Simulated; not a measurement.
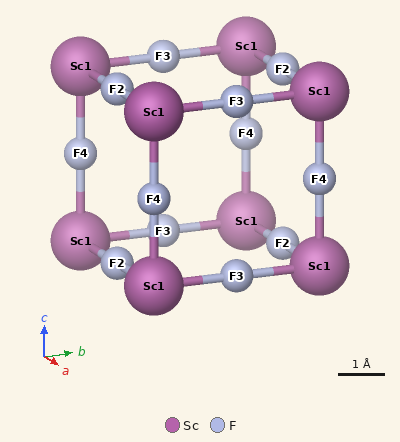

Fig. 1: The structure (ball-and-stick view of the cell of the calculation, seen slightly off an axis; atoms are numbered from 1 in the order of the input). An atom can appear more than once, as a periodic image. Near neighbours in the periodic cell (some may lie outside the picture): Sc has 6 F at 2.01 Å; F has 2 Sc at 2.01 Å.

Single-point calculation of ScF₃ (charge +0.2)

ScF₃ (Pm-3m, 4 atoms in the cell, total charge +0.2), computed with DFT PBE, scalar-relativistic, plane waves, PAW, no spin polarisation.

The structure derives from an entry of the Crystallography Open Database. Figures and captions count atoms from 1; the log counts them from 0 in places.

**The input**
```yaml
crystal:
  lattice:
    - [4.01245, 0.0, 0.0]
    - [0.0, 4.01245, 0.0]
    - [0.0, 0.0, 4.01245]
  atoms:
    - { symbol: Sc, position: [0.0, 0.0, 0.0] }
    - { symbol: F, position: [0.5, 0.0, 0.0] }
    - { symbol: F, position: [0.0, 0.5, 0.0] }
    - { symbol: F, position: [0.0, 0.0, 0.5] }
total_charge: 0.2
basis:
  ecutwfc: 420
  fft_grid_basis: typed
kpoints:
  mp_grid: { grid: [8, 8, 8] }
hamiltonian:
  xc: pbe
  pseudopotentials: { kind: paw }
scf:
  occupations: { method: gaussian, width: 0.05 }
output:
  forces: true
  stress: true
  eigenvalues: true
  bader: true
  write_density: true
  volumetric_format: npy
```

Launched with:
```bash
dft run input.yaml --threads 1 --pin off --max-ram 2560MiB --backend cpu --events-out ev --progress --plain --runs-dir out
```

**Output**
```
Engine: dft, aarch64-unknown-linux-gnu
Pseudopotentials: kind: paw
Pseudopotential: Sc, paw, valence charge 11, recommended cutoff 420 eV (normal), Sc.paw
Pseudopotential: F, paw, valence charge 7, recommended cutoff 420 eV (normal), F.paw
Functional definition: PBE
  parameter kappa = 0.804
  parameter beta = 0.06672455060314922
  exchange = pbe_x(kappa = kappa, mu = beta*pi^2/3)
  correlation = pbe_c(beta = beta)
Crystal: 4 atoms, lattice volume = 64.599 Å³
Basis set: ecut = 420 eV, 1237 PW (Γ), exchange–correlation on 54×54×54 points (8 copies of the dense FFT grid, shifted against one another)
Bands: 20, of which v1, the nominal top of the filled ones, is band 16 counted from 1 (15 counted from 0)
Symmetry: 48 space group operations
Space group: Pm-3m (ITA 221), of the structure as read, at distance tolerance 4.0e-5 Å
k-points: 35 of 512
Non-local potential: Sc, projectors of the file, l = 0: 3, l = 1: 2, l = 2: 3, l = 3: 1
Non-local potential: F, projectors of the file, l = 0: 2, l = 1: 2, l = 2: 1
PAW form: soft (Blöchl's): semilocal exchange-correlation on the pseudo side does not see the compensation charge
PAW one-centre angular grid: Sc, 590 points (default); XC on 64 Gauss nodes
PAW one-centre angular grid: F, 110 points (default); XC on 64 Gauss nodes
Initial density: superposition of atomic densities (neutral atoms scaled as one to the charged cell's electrons: chi_scale 0, normalization atom), corrected by the library's trained network
Initial wavefunctions: pseudopotential atomic-orbital guess
Functional: x = pbe(κ = 0.804, μ = 0.2195149727645171), c = pbe(β = 0.06672455060314922)
SCF iter   1: F=—  HF=-4568.397351 eV  |F-HF|=—  |Δ(HF+E_count)|=         —  Δρ=1.31e-2  dr2=7.27e-2  ethr=1.77e-3  ⟨swp⟩=5.5  Hψ=3014  notcnv=0
preconditioner: auto → LDOS  [metal: Δε(μ)=0.042 eV  Ē_g=17.140 eV  σ=0.050 eV  W_gap=0.41  n_scr=18 (ndim 8)  ℏωp=25.2 eV  f_vac=0.292  D(μ)=4.81/eV (n_scr^D=56)  β→1.0]
SCF iter   2: F=—  HF=-4568.373553 eV  |F-HF|=—  |Δ(HF+E_count)|=   2.38e-2  Δρ=5.98e-3  dr2=1.78e-2  ethr=2.29e-4  ⟨swp⟩=3.0  Hψ=1813  notcnv=0
SCF iter   3: F=—  HF=-4568.367535 eV  |F-HF|=—  |Δ(HF+E_count)|=   6.02e-3  Δρ=2.13e-3  dr2=2.24e-3  ethr=5.61e-5  ⟨swp⟩=2.1  Hψ=1405  notcnv=0
SCF iter   4: F=—  HF=-4568.367010 eV  |F-HF|=—  |Δ(HF+E_count)|=   5.25e-4  Δρ=5.21e-4  dr2=1.32e-4  ethr=7.05e-6  ⟨swp⟩=2.0  Hψ=1399  notcnv=0
SCF iter   5: F=—  HF=-4568.367024 eV  |F-HF|=—  |Δ(HF+E_count)|=   1.39e-5  Δρ=1.02e-4  dr2=4.68e-6  ethr=4.15e-7  ⟨swp⟩=2.0  Hψ=978  notcnv=0
SCF iter   6: F=—  HF=-4568.366416 eV  |F-HF|=—  |Δ(HF+E_count)|=   6.08e-4  Δρ=4.96e-5  dr2=4.26e-7  ethr=1.47e-8  ⟨swp⟩=2.0  Hψ=1253  notcnv=0
SCF iter   7: F=—  HF=-4568.366416 eV  |F-HF|=—  |Δ(HF+E_count)|=   2.09e-7  Δρ=2.83e-5  dr2=1.45e-7  ethr=3.14e-10  ⟨swp⟩=5.0  Hψ=2763  notcnv=0
SCF iter   8: F=-4568.366416 eV  HF=-4568.366416 eV  |F-HF|=2.73e-11  |Δ(HF+E_count)|=   8.35e-8  Δρ=5.62e-7  dr2=1.11e-10  ethr=3.14e-10  ⟨swp⟩=4.0  Hψ=2242  notcnv=0
SCF 1 converged in 8 iterations: F = -4568.366416 eV  dr2 = 1.11e-10
  greatest PAW one-centre occupation: 0.998 electrons in one spin orbital (limit 2), on the Sc atom at site 0 (counted from 0), in its partial waves of l = 0
```

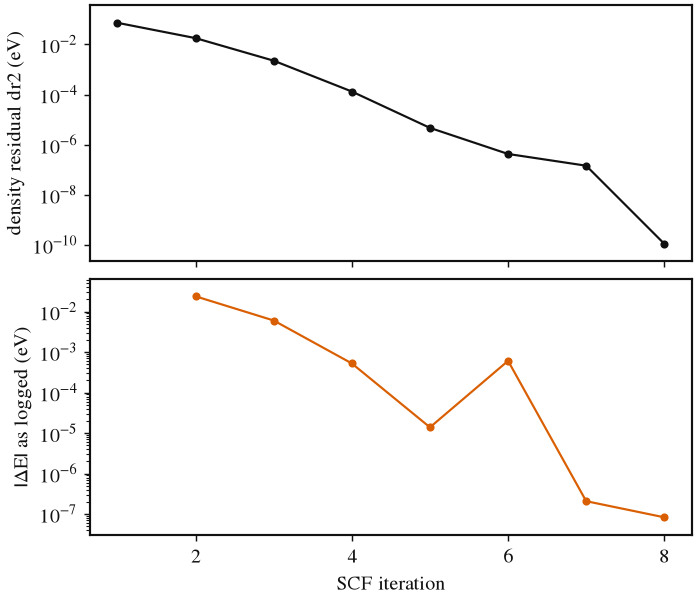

Fig. 2: Convergence of the self-consistent field: density residual dr2 and size of the energy change against the SCF iteration. The residual falls at every step.

```
SCF converged after 8 iterations
Free energy (F): -4568.366416 eV
Harris-Foulkes:  -4568.366416 eV  (|F-HF|=2.73e-11)
Internal energy: -4568.360468 eV  (E = F + TS)
E sigma→0 (E₀):  -4568.363442 eV
Entropy (-TS):   -0.005948 eV (-1.487 meV/atom)
Fermi energy:    -0.495725 eV
--- Per-component energies (eV) ---
  E_band       = -394.831634
  E_kinetic    = 879.564159
  E_local      = -3365.300636  (includes V_loc(G=0)·N_el)
  E_nonlocal   = 296.693138
  E_hartree    = 1270.036621
  E_xc         = -343.303615
  E_vxc        = -435.326133  (∫ρ·V_xc dr)
  E_paw        = -1554.790446  (= ΣΔE_a)
  E_vpaw       = -310.541220  (= ΣTr[D̂ρ^β])
  E_aug_tail   = 0.006248  (compensation charges beyond the density's cutoff)
  E_ewald      = -1751.265938
  E_smearing   = -0.005948  (= −TS)
  E_closure    = 0.000000  (closes the sum)
  E_deformation_potential = 2.122747  (in the stress; not in F)
  Σ components = -4568.366416   (vs F -4568.366416, Δ=0.00e0)
--- Forces (eV/Å), atoms counted from 1 ---
  atom   1  Sc    -0.00000000     0.00000000     0.00000000
  atom   2  F     -0.00000000    -0.00000000    -0.00000000
  atom   3  F      0.00000000     0.00000000    -0.00000000
  atom   4  F      0.00000000    -0.00000000     0.00000000
  max |Σ_I F_I| component: 1.86e-29 eV/Å
--- Stress (GPa, compression-positive) ---
        5.114694      -0.000000       0.000000
        0.000000       5.114694       0.000000
       -0.000000       0.000000       5.114694
  P = ⅓ Tr σ = 5.1147 GPa (51.147 kbar)
--- Band table (eV; the first three rows and the last of 35) ---
  k-point 0: bands = ["-46.2358", "-24.9009", "-24.9009", "-24.9009", "-20.4925", "-20.2405", "-20.2405", "-2.1180", "-2.1180", "-2.1180", "-1.0132", "-1.0132", "-1.0132", "-0.9649", "-0.9649", "-0.9649", "6.0586", "6.0586", "6.0586", "7.6643"]
  k-point 1: bands = ["-46.2351", "-24.9741", "-24.9003", "-24.9003", "-20.4534", "-20.2398", "-20.1447", "-2.2745", "-2.1012", "-2.1012", "-1.1325", "-1.0725", "-1.0725", "-1.0305", "-0.9775", "-0.9775", "6.0640", "6.1829", "6.1829", "7.6681"]
  k-point 2: bands = ["-46.2335", "-25.1376", "-24.8988", "-24.8988", "-20.4186", "-20.2380", "-19.8629", "-2.7244", "-2.0493", "-2.0493", "-1.4059", "-1.2473", "-1.2473", "-1.0706", "-0.9785", "-0.9785", "6.0770", "6.4816", "6.4816", "7.6772"]
  k-point 34: bands = ["-46.2220", "-25.3335", "-25.3335", "-25.3335", "-19.4355", "-19.4355", "-19.4355", "-3.4575", "-3.3868", "-3.3868", "-2.6117", "-2.6117", "-2.6117", "-0.4546", "-0.4546", "-0.4546", "7.5896", "7.5896", "7.5896", "10.4279"]
--- Bader charges: 4 sites ---
  site symbol  charge [e]  shift [e]
     0     Sc      2.2449     0.0017
     1      F     -0.6816     0.0006
     2      F     -0.6816     0.0006
     3      F     -0.6816     0.0006
  estimated error of the sums over rays = 1.1e-4 e
```

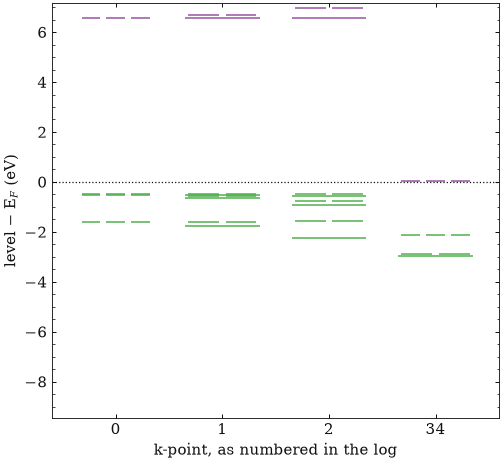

Fig. 3: Kohn–Sham levels near the Fermi level (dotted) at the few k-points that the log prints; levels within 0.02 eV of each other stand side by side. The system is metallic on the full mesh.

**Results in brief**

| quantity | value |
| --- | --- |
| outcome | converged |
| space group (tolerance 0.01 Å) | Pm-3m (221) |
| electrons treated | 31.800 |
| free energy | −4568.3664 eV |
| Fermi energy | −0.496 eV |
| gap on the k-point mesh | none (metallic) |
| pressure | 5.11 GPa |
| largest force (length of the vector) | under 0.001 eV/Å |
| hardware | 1 thread of Arm Neoverse N1, 98 GiB of memory available, shared host |
| wall time | 38 s |
| peak memory | 0.33 GiB |

The cell is charged and computed with a neutralising background, so its energy and pressure depend on the cell and aren't those of a real crystal.
